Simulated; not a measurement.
# GeO (singlet): one geometry, many settings at distance Ge1–O2 = 1.465 Å

What do other methods and options give for GeO (singlet) at this geometry, and how long do they take?

Computed with an electronic-structure code, Gaussian basis. Level: the settings change from run to run.

20 further runs of the same task are left out: 1 for a known fault of the program, 14 that didn't finish, 5 set aside as unsound or not needed.

**1. What is computed**

The geometry derives from a PBE0/def2-TZVP stationary point (not a proven minimum). One bond is set to the value named and the two fragments are kept rigid. No spin-orbit coupling is included. The filled d shell of Ge may be among the frozen orbitals whatever the setting's name suggests; the logs give the count.

2 atoms, charge 0, spin multiplicity 1.

Atoms are counted from 1 here; the program's logs count them from 0.

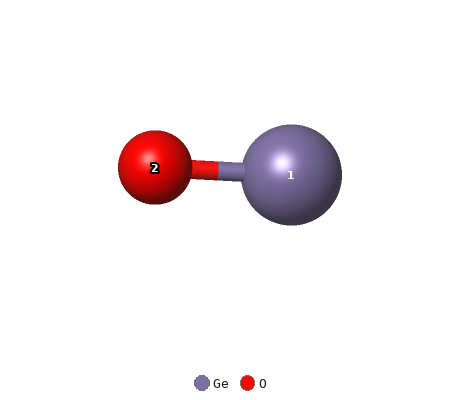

The structure; germanium purple, oxygen red; atoms are numbered from 1 in the order of the file.

**2. HF/STO-3G**

Contents of in.yaml:

```yaml
crystal:
  periodic: [false, false, false]
  atoms:
    - {symbol: Ge, position_ang: [0.000000, 0.000000, 0.000000]}
    - {symbol: O, position_ang: [0.000000, 0.000000, 1.465000]}
basis:
  gaussian: {orbitals: STO-3G}
magnetization: {spin_polarized: false}
hamiltonian: {xc: hf}
output: {orbitals: {seedname: orbitals}}
```

Command:

```bash
$ dft run in.yaml --threads 1 --pin off --events-out ev --progress --plain --max-ram 2393MiB
```

The program printed:

```text
Functional definition: HF
  name "HF"
  cite "Fock, Z. Phys. 61, 126 (1930) doi:10.1007/BF01340294"
  parent pbe
  exchange = exact_x
  correlation = 0
250 factors; integrals over basis functions are off by at most 3.4e-5 eV
mean field evaluation 1: about -57835.8655 eV, gradient 2.9e1 eV
mean field evaluation 2: about -57835.8929 eV, gradient 2.9e1 eV
mean field evaluation 4: about -57839.8153 eV, gradient 3.5e0 eV
mean field evaluation 8: about -57839.8538 eV, gradient 6.9e-2 eV
mean field -57839.85383025 eV, -2125.5754230006 hartree, gradient 5.7e-5 eV, S^2 0.000000; 0 other end points of the search recorded, 0 dependent functions left out
reference -57839.85383025 eV, -2125.5754230006 hartree; 20, 20 occupied and 3, 3 virtual orbitals, 250 factors
Total energy: -57839.85383025 eV, -2125.5754230006 hartree
```

Run time: 0.09 s. Hardware: 1 thread of Intel Xeon 6975P-C, shared host.

**3. CCSD on RHF/def2-SVPD**

Contents of in.yaml:

```yaml
crystal:
  periodic: [false, false, false]
  atoms:
    - {symbol: Ge, position_ang: [0.000000, 0.000000, 0.000000]}
    - {symbol: O, position_ang: [0.000000, 0.000000, 1.465000]}
basis:
  gaussian: {orbitals: def2-SVPD}
magnetization: {spin_polarized: false}
hamiltonian: {pseudopotentials: {relativity: scalar}}
correlation: {method: ccsd, electrons: valence}
```

The command is unchanged.

The program printed:

```text
Functional definition: HF
  name "HF"
  cite "Fock, Z. Phys. 61, 126 (1930) doi:10.1007/BF01340294"
  parent pbe
  exchange = exact_x
  correlation = 0
586 factors; integrals over basis functions are off by at most 1.2e-3 eV
mean field evaluation 1: about -58963.8399 eV, gradient 4.8e1 eV
mean field evaluation 2: about -58963.9300 eV, gradient 4.8e1 eV
mean field evaluation 4: about -58968.6278 eV, gradient 2.6e0 eV
mean field evaluation 8: about -58968.6706 eV, gradient 2.6e-1 eV
mean field evaluation 16: about -58963.8399 eV, gradient 4.8e1 eV
mean field -58968.67076326 eV, -2167.0586801493 hartree, gradient 2.8e-6 eV, S^2 0.000000; 0 other end points of the search recorded, 0 dependent functions left out
10 core orbitals not correlated: weight in the atoms' cores, before any rotation towards them, 1.000 or more for the frozen orbitals, at most 0.000 for the correlated occupied ones
reference -58968.67076326 eV, -2167.0586801493 hartree; 10, 10 occupied and 41, 41 virtual orbitals, 586 factors
second order -11.21776015 eV of doubles, -0.00000000 eV of singles
cycle   1  -10.41274386 eV  change    8.1e-1 eV  update   1.4e-1
cycle   2  -10.86015670 eV  change   -4.5e-1 eV  update   5.6e-2
cycle   3  -10.98194451 eV  change   -1.2e-1 eV  update   2.4e-2
cycle   4  -10.96474857 eV  change    1.7e-2 eV  update   6.7e-3
cycle   5  -10.96333757 eV  change    1.4e-3 eV  update   2.4e-3
cycle   6  -10.96517012 eV  change   -1.8e-3 eV  update   8.4e-4
cycle   7  -10.96497457 eV  change    2.0e-4 eV  update   2.6e-4
cycle   8  -10.96483599 eV  change    1.4e-4 eV  update   8.9e-5
cycle   9  -10.96481824 eV  change    1.8e-5 eV  update   2.4e-5
Total energy: -58979.63558151 eV, -2167.4616297876 hartree
Relativity: scalar
```

Wall time 0.63 s (1 thread of Intel Xeon 6975P-C, shared host).

From the report: correlation -10.9648 eV; T1 0.020; largest double amplitude 0.06.

**4. BCCD on RHF/def2-SVPD**

Changes to in.yaml since step 3:

```diff
@@ -8,3 +8,3 @@
 magnetization: {spin_polarized: false}
-hamiltonian: {pseudopotentials: {relativity: scalar}}
-correlation: {method: ccsd, electrons: valence}
+correlation: {method: bccd, electrons: outside_noble_gas}
+scf: {omitted_lower_state_checks: [cluster_reference]}
```

Launched as before.

The program printed:

```text
Functional definition: HF
  name "HF"
  cite "Fock, Z. Phys. 61, 126 (1930) doi:10.1007/BF01340294"
  parent pbe
  exchange = exact_x
  correlation = 0
these checks for a lower state are left out or cut short: cluster_reference
591 factors; integrals over basis functions are off by at most 1.2e-3 eV
mean field evaluation 1: about -58496.1709 eV, gradient 4.8e1 eV
mean field evaluation 2: about -58496.2455 eV, gradient 4.8e1 eV
mean field evaluation 4: about -58500.9653 eV, gradient 2.6e0 eV
mean field evaluation 8: about -58500.9962 eV, gradient 2.5e-1 eV
mean field evaluation 16: about -58500.9964 eV, gradient 1.1e-6 eV
mean field -58500.99636269 eV, -2149.8719629293 hartree, gradient 1.1e-6 eV, S^2 0.000000; 0 other end points of the search recorded, 0 dependent functions left out
15 core orbitals not correlated: weight in the atoms' cores, before any rotation towards them, 0.960 or more for the frozen orbitals, at most 0.037 for the correlated occupied ones
reference -58500.99636269 eV, -2149.8719629293 hartree; 5, 5 occupied and 41, 41 virtual orbitals, 591 factors
second order -7.49128645 eV of doubles, -0.00000000 eV of singles
cycle   1  -7.09063262 eV  change    4.0e-1 eV  update   1.3e-1
cycle   2  -7.42358476 eV  change   -3.3e-1 eV  update   6.9e-2
cycle   3  -7.53387251 eV  change   -1.1e-1 eV  update   2.5e-2
cycle   4  -7.52462901 eV  change    9.2e-3 eV  update   8.4e-3
cycle   5  -7.52127445 eV  change    3.4e-3 eV  update   2.0e-3
cycle   6  -7.52196970 eV  change   -7.0e-4 eV  update   8.3e-4
cycle   7  -7.52181276 eV  change    1.6e-4 eV  update   2.6e-4
cycle   8  -7.52155979 eV  change    2.5e-4 eV  update   7.4e-5
cycle   9  -7.52153130 eV  change    2.8e-5 eV  update   2.0e-5
cycle  10  -7.52153135 eV  change   -5.3e-8 eV  update   6.7e-6
Total energy: -58508.51789404 eV, -2150.1483741082 hartree
Checks for a lower state left out: cluster_reference
```

Wall time 0.69 s (1 thread of Intel Xeon 6975P-C, shared host).

From the report: correlation -7.5215 eV; largest double amplitude 0.07.

**5. BCCD(T)/cc-pVDZ**

Contents of in.yaml:

```yaml
crystal:
  periodic: [false, false, false]
  atoms:
    - {symbol: Ge, position_ang: [0.000000, 0.000000, 0.000000]}
    - {symbol: O, position_ang: [0.000000, 0.000000, 1.465000]}
basis:
  gaussian: {orbitals: cc-pVDZ, point_charges: [{charge: 1.00, position_ang: [2.709, 0.919, 0.628]}]}
magnetization: {spin_polarized: false}
hamiltonian: {xc: {name: PBE0}}
correlation: {method: bccd_t, electrons: valence}
scf: {lower_state_search: off}
```

Launched as before.

The program printed:

```text
Functional definition: PBE0
  name "PBE0"
  cite "Adamo & Barone, J. Chem. Phys. 110, 6158 (1999) doi:10.1063/1.478522"
  cite "Perdew, Burke & Ernzerhof, Phys. Rev. Lett. 77, 3865 (1996) doi:10.1103/PhysRevLett.77.3865"
  parent pbe
  parameter a = 0.25
  parameter kappa = 0.804
  parameter beta = 0.06672455060314922
  exchange = (1 - a)*pbe_x(kappa = kappa, mu = beta*pi^2/3) + a*exact_x
  correlation = pbe_c(beta = beta)
these checks for a lower state are left out or cut short: stability, starts, cluster_reference, orbital_swaps, neighbouring_geometries, increment
463 factors; integrals over basis functions are off by at most 3.9e-4 eV
mean field evaluation 1: about -58545.9548 eV, gradient 6.3e1 eV
mean field evaluation 2: about -58545.9820 eV, gradient 6.3e1 eV
mean field evaluation 4: about -58553.6516 eV, gradient 1.0e1 eV
mean field evaluation 8: about -58554.0219 eV, gradient 7.1e-1 eV
mean field evaluation 16: about -58554.0233 eV, gradient 4.1e-6 eV
mean field -58554.02326326 eV, -2151.8206655824 hartree, gradient 6.5e-6 eV, S^2 0.000000; 0 other end points of the search recorded, 0 dependent functions left out
10 core orbitals not correlated: weight in the atoms' cores, before any rotation towards them, 1.000 or more for the frozen orbitals, at most 0.000 for the correlated occupied ones
reference -58508.42130964 eV, -2150.1448246970 hartree; 10, 10 occupied and 21, 21 virtual orbitals, 463 factors
second order -8.30870724 eV of doubles, -0.32299717 eV of singles
cycle   1  -7.52873524 eV  change     1.1e0 eV  update   1.6e-1
cycle   2  -8.00546293 eV  change   -4.8e-1 eV  update   1.0e-1
cycle   3  -8.12678893 eV  change   -1.2e-1 eV  update   2.1e-2
cycle   4  -8.13828197 eV  change   -1.1e-2 eV  update   7.7e-3
cycle   5  -8.13810009 eV  change    1.8e-4 eV  update   1.8e-3
cycle   6  -8.13948726 eV  change   -1.4e-3 eV  update   7.1e-4
cycle   7  -8.13929706 eV  change    1.9e-4 eV  update   2.4e-4
cycle   8  -8.13914831 eV  change    1.5e-4 eV  update   7.3e-5
cycle   9  -8.13913345 eV  change    1.5e-5 eV  update   3.1e-5
cycle  10  -8.13912046 eV  change    1.3e-5 eV  update   1.4e-5
perturbative correction -0.36963744 eV, -0.0135839254 hartree
Total energy: -58516.93006755 eV, -2150.4575157825 hartree
Checks for a lower state left out: stability, starts, cluster_reference, orbital_swaps, neighbouring_geometries, increment
```

Wall time 0.54 s (1 thread of Intel Xeon 6975P-C, shared host).

From the report: correlation -8.5088 eV; largest double amplitude 0.08.

**6. BCCD on RHF/6-31G**

Contents of in.yaml:

```yaml
crystal:
  periodic: [false, false, false]
  atoms:
    - {symbol: Ge, position_ang: [0.000000, 0.000000, 0.000000]}
    - {symbol: O, position_ang: [0.000000, 0.000000, 1.465000]}
basis:
  gaussian: {orbitals: 6-31G}
magnetization: {spin_polarized: false}
correlation: {method: bccd, electrons: all}
```

Same command.

The program printed:

```text
Functional definition: HF
  name "HF"
  cite "Fock, Z. Phys. 61, 126 (1930) doi:10.1007/BF01340294"
  parent pbe
  exchange = exact_x
  correlation = 0
330 factors; integrals over basis functions are off by at most 5.7e-4 eV
mean field evaluation 1: about -58494.6824 eV, gradient 4.7e1 eV
mean field evaluation 2: about -58494.6911 eV, gradient 4.7e1 eV
mean field evaluation 4: about -58499.4183 eV, gradient 1.9e0 eV
mean field evaluation 8: about -58499.4338 eV, gradient 1.4e-4 eV
mean field evaluation 16: about -58499.4095 eV, gradient 1.9e0 eV
mean field -58499.43380244 eV, -2149.8145398993 hartree, gradient 2.6e-6 eV, S^2 0.000000; 0 other end points of the search recorded, 0 dependent functions left out
reference -58499.43380244 eV, -2149.8145398993 hartree; 20, 20 occupied and 18, 18 virtual orbitals, 330 factors
second order -11.02499660 eV of doubles, -0.00000000 eV of singles
cycle   1  -9.55178347 eV  change     1.5e0 eV  update   1.5e-1
cycle   2  -10.06326842 eV  change   -5.1e-1 eV  update   8.7e-2
cycle   3  -10.19273813 eV  change   -1.3e-1 eV  update   2.4e-2
cycle   4  -10.17571015 eV  change    1.7e-2 eV  update   9.5e-3
cycle   5  -10.17005118 eV  change    5.7e-3 eV  update   2.1e-3
cycle   6  -10.17322095 eV  change   -3.2e-3 eV  update   6.3e-4
cycle   7  -10.17309864 eV  change    1.2e-4 eV  update   2.1e-4
cycle   8  -10.17270744 eV  change    3.9e-4 eV  update   5.5e-5
cycle   9  -10.17270001 eV  change    7.4e-6 eV  update   2.1e-5
Total energy: -58509.60650245 eV, -2150.1883797292 hartree
```

It took 0.45 s on 1 thread of Intel Xeon 6975P-C, shared host.

From the report: correlation -10.1727 eV; largest double amplitude 0.07.

**7. NEVPT4(SD)(6,6)/STO-3G**

Contents of in.yaml:

```yaml
crystal:
  periodic: [false, false, false]
  atoms:
    - {symbol: Ge, position_ang: [0.000000, 0.000000, 0.000000]}
    - {symbol: O, position_ang: [0.000000, 0.000000, 1.465000]}
basis:
  gaussian: {orbitals: STO-3G}
correlation: {method: fic_nevpt4_sd, electrons: all, active_space: {window: {electrons: 6, orbitals: 6}, states: [{multiplicity: 1, weights: [0.5, 1]}]}}
accuracy: high
```

The command is unchanged.

The program printed:

```text
Functional definition: HF
  name "HF"
  cite "Fock, Z. Phys. 61, 126 (1930) doi:10.1007/BF01340294"
  parent pbe
  exchange = exact_x
  correlation = 0
307 factors; integrals over basis functions are off by at most 3.5e-9 eV
mean field evaluation 1: about -57835.8491 eV, gradient 2.9e1 eV
mean field evaluation 2: about -57835.8936 eV, gradient 2.9e1 eV
mean field evaluation 4: about -57839.8159 eV, gradient 3.5e0 eV
mean field evaluation 8: about -57839.8539 eV, gradient 6.9e-2 eV
mean field -57839.85391836 eV, -2125.5754262387 hartree, gradient 4.3e-9 eV, S^2 0.000000; 0 other end points of the search recorded, 0 dependent functions left out; unrestricted orbitals would lower it
reference -57839.85391836 eV, -2125.5754262387 hartree; 20, 20 occupied and 3, 3 virtual orbitals, 307 factors
state -57843.07799850 eV, -2125.6939089985 hartree
state -57835.92744494 eV, -2125.4311310017 hartree
state -57843.07799850 eV, -2125.6939089985 hartree; corrected -57843.55510772 eV, -2125.7114424387 hartree
state -57835.92744494 eV, -2125.4311310017 hartree; corrected -57836.45982544 eV, -2125.4506956244 hartree
Total energy: -57838.82491953 eV, -2125.5376112292 hartree
```

Run time: 0.81 s. Hardware: 1 thread of Intel Xeon 6975P-C, shared host.

From the report: 112 determinants; active occupations (of the averaged states) 1.98, 1.62, 1.62, 0.38, 0.38, 0.02.

**8. All runs side by side**

```
                                                    level         correlated  functions  energy (eV)    time
                                                HF/STO-3G                            23  -57839.8538  0.09 s
                   CCSD on RHF/def2-SVPD (relativity set)            valence         61  -58979.6356  0.63 s
                                    BCCD on RHF/def2-SVPD  outside noble gas         61  -58508.5179  0.69 s
BCCD(T)/cc-pVDZ (beside a point charge, on PBE0 orbitals)            valence         41  -58516.9301  0.54 s
                                        BCCD on RHF/6-31G                all         38  -58509.6065  0.45 s
          NEVPT4(SD)(6,6)/STO-3G (mean of several states)                all         23  -57838.8249  0.81 s
```

**9. Results**

| quantity | value |
| --- | --- |
| runs | 6 |
| quickest | HF/STO-3G, 0.09 s |
| slowest | NEVPT4(SD)(6,6)/STO-3G (mean of several states), 0.81 s |

What this shows: Total energies in different bases, with other cores or another treatment of relativity can't be set against each other. NEVPT4(SD)(6,6)/STO-3G (mean of several states) took 9 times as long as HF/STO-3G; the jobs differ in more than the method.
